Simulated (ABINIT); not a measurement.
# Bethe–Salpeter calculation, with input and output: Cl (part 1 of 2)

System: Cl (4 atoms in the cell).
Method: Kohn-Sham DFT of a periodic cell, LDA, PseudoDojo NC SR LDA v0.4.1 standard, BSE, no spin polarisation (ABINIT 10.8.3).

The structure derives from an entry of the Crystallography Open Database.

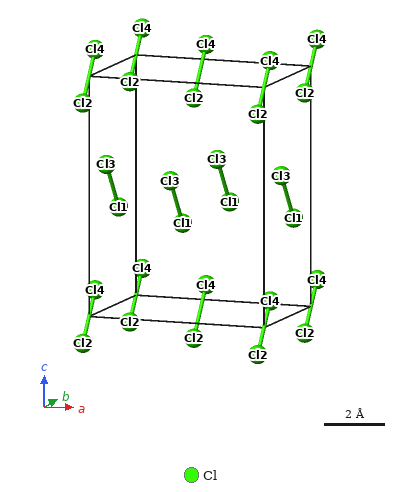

The input geometry (ball-and-stick view of the cell 2 times as large as that of the calculation, set on its symmetry axes, seen slightly off an axis; atoms are numbered from 1 in the order of the input). An atom can appear more than once, as a periodic image. Near neighbours in the periodic cell (some may lie outside the picture): Cl has 1 Cl at 2.02 Å.

## Results in brief

```csv
quantity,value
outcome,converged
space group (tolerance 0.01 Å),Cmce (64)
electrons treated,28
free energy,−1784.6247 eV
Fermi energy,−0.980 eV
pressure,−2.88 GPa
largest force (length of the vector),0.205 eV/Å
hardware,"1 thread of Arm Neoverse V1, 112 GiB of memory available, shared host"
wall time,3.1 min
peak memory,0.6 GiB
```

Further notes kept with the run: Wrong value for nkref: nkref= 32 nkbz= 256 nkbzmx =512; Hacking the rottb tables!. Points of doubt noted for this run: k mesh coarse for spectra.

## Input file
```
# Datasets
ndtset 3

# Pseudopotentials
pp_dirpath "./"
pseudos "Cl.upf"

# Structure
acell 3*1.0
rprim
     5.9431886619    -4.2518837804     0.0000000000
     5.9431886619     4.2518837804     0.0000000000
     0.0000000000     0.0000000000    15.5146514832
ntypat 1
znucl 17
natom 4
typat 1 1 1 1
chkprim 0
chksymtnons 0
tolsym 1.0e-6
xred
   0.3700000000   0.6300000000   0.4000000000
   0.1300000000   0.8700000000   0.9000000000
   0.6300000000   0.3700000000   0.6000000000
   0.8700000000   0.1300000000   0.1000000000

# Plane-wave basis
ecut 22.0

# k points
kptopt 1
ngkpt 4 4 2
nshiftk 1
shiftk 0.11 0.21 0.31
chksymbreak 0
istwfk *1

# Exchange and correlation
ixc 7

# Bands and occupations
occopt 1

# SCF cycle
nstep 80
diemac 6.0

# Output
iomode 3
prteig 0
prtebands 0

# Dataset 1: ground state
nband1 14
tolvrs1 1.0e-12
prtden1 1
prtwf1 0
ngkpt1 4 4 2
nshiftk1 1
shiftk1 0.0 0.0 0.0

# Dataset 2: empty bands at fixed density
iscf2 -2
getden2 1
nband2 24
nbdbuf2 4
tolwfr2 1.0e-12
nstep2 120
prtden2 0

# Dataset 3: Bethe-Salpeter equation, Tamm-Dancoff
optdriver3 99
getwfk3 2
getden3 1
bs_calctype3 1
mbpt_sciss3 0.8 eV
bs_exchange_term3 1
bs_coulomb_term3 21
mdf_epsinf3 3.36
bs_coupling3 0
bs_algorithm3 1
bs_loband3 11
nband3 18
ecutwfn3 22.0
ecuteps3 5.0
bs_freq_mesh3 0.0 12.0 0.05 eV
zcut3 0.3 eV
inclvkb3 2
```

Command:
```bash
abinit run.abi > log 2>&1
```

## The program's output
```
.Version 10.8.3 of ABINIT
 DATASET    1 : space group Cm c a (# 64); Bravais oC (1-face-center ortho.)
================================================================================
 Values of the parameters that define the memory need for DATASET  1.
     intxc =       0    ionmov =       0      iscf =       7    lmnmax =       6
     lnmax =       6     mgfft =      72  mpssoang =       3    mqgrid =    3276
     natom =       4  nloc_mem =       1    nspden =       1   nspinor =       1
    nsppol =       1      nsym =       8    n1xccc =    2501    ntypat =       1
    occopt =       1   xclevel =       1
       mpw =        3874          nfft =       73728          nkpt =          14
================================================================================
================================================================================

 DATASET    2 : space group Cm c a (# 64); Bravais oC (1-face-center ortho.)
================================================================================
 Values of the parameters that define the memory need for DATASET  2.
     intxc =       0    ionmov =       0      iscf =      -2    lmnmax =       6
     lnmax =       6     mgfft =      72  mpssoang =       3    mqgrid =    3276
     natom =       4  nloc_mem =       1    nspden =       1   nspinor =       1
    nsppol =       1      nsym =       8    n1xccc =    2501    ntypat =       1
    occopt =       1   xclevel =       1
       mpw =        3880          nfft =       73728          nkpt =          32
================================================================================
================================================================================

 DATASET    3 : space group Cm c a (# 64); Bravais oC (1-face-center ortho.)
================================================================================
 Values of the parameters that define the memory need for DATASET  3.
     intxc =       0    ionmov =       0      iscf =       7    lmnmax =       6
     lnmax =       6     mgfft =      72  mpssoang =       3    mqgrid =    3276
     natom =       4  nloc_mem =       1    nspden =       1   nspinor =       1
    nsppol =       1      nsym =       8    n1xccc =    2501    ntypat =       1
    occopt =       1   xclevel =       1
       mpw =        3880          nfft =       73728          nkpt =          32
================================================================================
================================================================================

--------------------------------------------------------------------------------
------------- Echo of variables that govern the present computation ------------
--------------------------------------------------------------------------------
 -outvars: echo values of preprocessed input variables --------
            acell      1.0000000000E+00  1.0000000000E+00  1.0000000000E+00 Bohr
              amu      3.54527000E+01
     bs_algorithm1          2
     bs_algorithm2          2
     bs_algorithm3          1
  bs_coulomb_term1         11
  bs_coulomb_term2         11
  bs_coulomb_term3         21
     bs_freq_mesh1     0.00000000E+00  0.00000000E+00  3.67493222E-04 Hartree
     bs_freq_mesh2     0.00000000E+00  0.00000000E+00  3.67493222E-04 Hartree
     bs_freq_mesh3     0.00000000E+00  4.40991866E-01  1.83746611E-03 Hartree
        bs_loband1          0
        bs_loband2          0
        bs_loband3         11
          chkprim           0
      chksymbreak           0
      chksymtnons           0
           diemac      6.00000000E+00
             ecut      2.20000000E+01 Hartree
          ecuteps1     0.00000000E+00 Hartree
          ecuteps2     0.00000000E+00 Hartree
          ecuteps3     5.00000000E+00 Hartree
          ecutwfn1     0.00000000E+00 Hartree
          ecutwfn2     0.00000000E+00 Hartree
          ecutwfn3     2.20000000E+01 Hartree
           getden1          0
           getden2          1
           getden3          1
           getwfk1          0
           getwfk2          0
           getwfk3          2
             iscf1          7
             iscf2         -2
             iscf3          7
              ixc           7
           jdtset        1    2    3
         kptrlatt        4    0    0      0    4    0      0    0    2
          kptrlen      2.92301234E+01
       mbpt_sciss1     0.00000000E+00 Hartree
       mbpt_sciss2     0.00000000E+00 Hartree
       mbpt_sciss3     2.93994577E-02 Hartree
       mdf_epsinf1     0.00000000E+00
       mdf_epsinf2     0.00000000E+00
       mdf_epsinf3     3.36000000E+00
            natom           4
            nband1         14
            nband2         24
            nband3         18
           nbdbuf1          0
           nbdbuf2          4
           nbdbuf3          0
           ndtset           3
            ngfft          32      32      72
             nkpt1         14
             nkpt2         32
             nkpt3         32
           npweps1          0
           npweps2          0
           npweps3        407
            nstep1         80
            nstep2        120
            nstep3         80
             nsym           8
           ntypat           1
        optdriver1          0
        optdriver2          0
        optdriver3         99
           prtden1          1
           prtden2          0
           prtden3          1
        prtebands           0
           prteig           0
            prtwf1          0
            prtwf2          1
            prtwf3          1
            rprim      5.9431886619E+00 -4.2518837804E+00  0.0000000000E+00
                       5.9431886619E+00  4.2518837804E+00  0.0000000000E+00
                       0.0000000000E+00  0.0000000000E+00  1.5514651483E+01
           shiftk1     0.00000000E+00  0.00000000E+00  0.00000000E+00
           shiftk2     1.10000000E-01  2.10000000E-01  3.10000000E-01
           shiftk3     1.10000000E-01  2.10000000E-01  3.10000000E-01
          spgroup          64
           tolsym      1.00000000E-06
           tolvrs1     1.00000000E-12
           tolvrs2     0.00000000E+00
           tolvrs3     0.00000000E+00
           tolwfr1     0.00000000E+00
           tolwfr2     1.00000000E-12
           tolwfr3     0.00000000E+00
            typat      1  1  1  1
           xangst      3.1449999978E+00  5.8499999960E-01  3.2839999978E+00
                       3.1449999978E+00  1.6649999989E+00  7.3889999950E+00
                       3.1449999978E+00 -5.8499999960E-01  4.9259999967E+00
                       3.1449999978E+00 -1.6649999989E+00  8.2099999944E-01
            xcart      5.9431886619E+00  1.1054897829E+00  6.2058605933E+00
                       5.9431886619E+00  3.1463939975E+00  1.3963186335E+01
                       5.9431886619E+00 -1.1054897829E+00  9.3087908899E+00
                       5.9431886619E+00 -3.1463939975E+00  1.5514651483E+00
             xred      3.7000000000E-01  6.3000000000E-01  4.0000000000E-01
                       1.3000000000E-01  8.7000000000E-01  9.0000000000E-01
                       6.3000000000E-01  3.7000000000E-01  6.0000000000E-01
                       8.7000000000E-01  1.3000000000E-01  1.0000000000E-01
             zcut1     3.67493260E-03 Hartree
             zcut2     3.67493260E-03 Hartree
             zcut3     1.10247967E-02 Hartree
            znucl       17.00000

================================================================================

 chkinp: Checking input parameters for consistency, jdtset=   1.

 chkinp: Checking input parameters for consistency, jdtset=   2.

 chkinp: Checking input parameters for consistency, jdtset=   3.

================================================================================
== DATASET  1 ==================================================================

--- !DatasetInfo
iteration_state: {dtset: 1, }
dimensions: {natom: 4, nkpt: 14, mband: 14, nsppol: 1, nspinor: 1, nspden: 1, mpw: 3874, }
cutoff_energies: {ecut:  22.0, pawecutdg:  -1.0, }
electrons: {nelect:   2.80000000E+01, charge:   0.00000000E+00, occopt:   1.00000000E+00, tsmear:   1.00000000E-02, }
meta: {optdriver: 0, ionmov: 0, optcell: 0, iscf: 7, paral_kgb: 0, }
...

 Exchange-correlation functional for the present dataset will be:
  LDA: Perdew-Wang 92 LSD fit to Ceperley-Alder data - ixc=7
  J.P.Perdew and Y.Wang, PRB 45, 13244 (1992)

 Real(R)+Recip(G) space primitive vectors, cartesian coordinates (Bohr,Bohr^-1):
 R(1)=  5.9431887 -4.2518838  0.0000000  G(1)=  0.0841299 -0.1175949  0.0000000
 R(2)=  5.9431887  4.2518838  0.0000000  G(2)=  0.0841299  0.1175949  0.0000000
 R(3)=  0.0000000  0.0000000 15.5146515  G(3)=  0.0000000  0.0000000  0.0644552
 Unit cell volume ucvol=  7.8410265E+02 bohr^3
 Angles (23,13,12)=  9.00000000E+01  9.00000000E+01  7.11614758E+01 degrees

 getcut: wavevector=  0.0000  0.0000  0.0000  ngfft=  32  32  72
         ecut(hartree)=     22.000   => boxcut(ratio)=   2.07410

--- Pseudopotential description ------------------------------------------------
- pspini: atom type   1  psp file is ./Cl.upf
  17.00000   7.00000  180309                  znucl, zion, pspdat
12 -1012 2 -1 1016                            pspcod,pspxc,lmax,lloc,mmax
     nproj     2     2     2

   9.95128406E+02                                ecore*ucvol(ha*bohr**3)
--------------------------------------------------------------------------------

================================================================================

--- !BeginCycle
iteration_state: {dtset: 1, }
solver: {iscf: 7, nstep: 80, nline: 4, wfoptalg: 0, }
tolerances: {tolvrs: 1.00E-12, }
...

     iter   Etot(hartree)      deltaE(h)  residm     vres2
 ETOT  1  -65.522444811722    -6.552E+01 3.418E-02 1.249E+01
 ETOT  2  -65.583240737636    -6.080E-02 9.711E-05 1.529E+00
 ETOT  3  -65.583673104284    -4.324E-04 1.255E-05 1.484E-01
 ETOT  4  -65.583741235417    -6.813E-05 2.083E-06 2.289E-02
 ETOT  5  -65.583747928080    -6.693E-06 8.577E-08 6.897E-04
 ETOT  6  -65.583748088886    -1.608E-07 7.505E-09 1.181E-05
 ETOT  7  -65.583748095499    -6.612E-09 3.882E-10 2.250E-06
 ETOT  8  -65.583748096653    -1.154E-09 6.707E-11 4.885E-08
 ETOT  9  -65.583748096699    -4.664E-11 6.418E-12 1.855E-09
 ETOT 10  -65.583748096703    -3.951E-12 5.521E-13 4.573E-10
 ETOT 11  -65.583748096704    -9.948E-14 4.331E-14 9.881E-12
 ETOT 12  -65.583748096705    -1.108E-12 6.043E-15 3.841E-13

 At SCF step   12       vres2   =  3.84E-13 < tolvrs=  1.00E-12 =>converged.

 Cartesian components of stress tensor (hartree/bohr^3)
  sigma(1 1)=  5.67999610E-05  sigma(3 2)=  0.00000000E+00
  sigma(2 2)=  1.09086261E-04  sigma(3 1)=  0.00000000E+00
  sigma(3 3)=  1.28119072E-04  sigma(2 1)=  0.00000000E+00

--- !ResultsGS
iteration_state: {dtset: 1, }
comment   : Summary of ground state results
lattice_vectors:
- [  5.9431887,  -4.2518838,   0.0000000, ]
- [  5.9431887,   4.2518838,   0.0000000, ]
- [  0.0000000,   0.0000000,  15.5146515, ]
lattice_lengths: [   7.30753,    7.30753,   15.51465, ]
lattice_angles: [ 90.000,  90.000,  71.161, ] # degrees, (23, 13, 12)
lattice_volume:   7.8410265E+02
convergence: {deltae: -1.108E-12, res2:  3.841E-13, residm:  6.043E-15, diffor: null, }
etotal    :  -6.55837481E+01
entropy   :   0.00000000E+00
fermie    :  -3.60081773E-02
cartesian_stress_tensor: # hartree/bohr^3
- [  5.67999610E-05,   0.00000000E+00,   0.00000000E+00, ]
- [  0.00000000E+00,   1.09086261E-04,   0.00000000E+00, ]
- [  0.00000000E+00,   0.00000000E+00,   1.28119072E-04, ]
pressure_GPa:  -2.8833E+00
xred      :
- [  3.7000E-01,   6.3000E-01,   4.0000E-01, Cl]
- [  1.3000E-01,   8.7000E-01,   9.0000E-01, Cl]
- [  6.3000E-01,   3.7000E-01,   6.0000E-01, Cl]
- [  8.7000E-01,   1.3000E-01,   1.0000E-01, Cl]
cartesian_forces: # hartree/bohr
- [  3.91063277E-20,  -3.64732424E-03,   1.61873536E-03, ]
- [ -1.47526545E-19,   3.64732424E-03,   1.61873536E-03, ]
- [  6.93138895E-20,   3.64732424E-03,  -1.61873536E-03, ]
- [  3.91063277E-20,  -3.64732424E-03,  -1.61873536E-03, ]
force_length_stats: {min:   3.99039827E-03, max:   3.99039827E-03, mean:   3.99039827E-03, }
...

 Integrated electronic density in atomic spheres:
 ------------------------------------------------
 Atom  Sphere_radius  Integrated_density
    1        2.00000          4.96826472
    2        2.00000          4.96826472
    3        2.00000          4.96826472
    4        2.00000          4.96826472
================================================================================

 ----iterations are completed or convergence reached----

 Mean square residual over all n,k,spin=   15.859E-17; max=  60.428E-16
 reduced coordinates (array xred) for    4 atoms
       0.370000000000      0.630000000000      0.400000000000
       0.130000000000      0.870000000000      0.900000000000
       0.630000000000      0.370000000000      0.600000000000
       0.870000000000      0.130000000000      0.100000000000
 rms dE/dt=  1.9250E-02; max dE/dt=  2.5114E-02; dE/dt below (all hartree)
    1      -0.015507998798      0.015507998798     -0.025114115031
    2       0.015507998798     -0.015507998798     -0.025114115031
    3       0.015507998798     -0.015507998798      0.025114115031
    4      -0.015507998798      0.015507998798      0.025114115031

 cartesian coordinates (angstrom) at end:
    1      3.14499999784097     0.58499999960203     3.28399999777684
    2      3.14499999784097     1.66499999886732     7.38899999499790
    3      3.14499999784097    -0.58499999960203     4.92599999666526
    4      3.14499999784097    -1.66499999886732     0.82099999944421

 cartesian forces (hartree/bohr) at end:
    1      0.00000000000000    -0.00364732424471     0.00161873536497
    2     -0.00000000000000     0.00364732424471     0.00161873536497
    3      0.00000000000000     0.00364732424471    -0.00161873536497
    4      0.00000000000000    -0.00364732424471    -0.00161873536497
 frms,max,avg= 2.3038575E-03 3.6473242E-03   0.000E+00  0.000E+00  0.000E+00 h/b
```
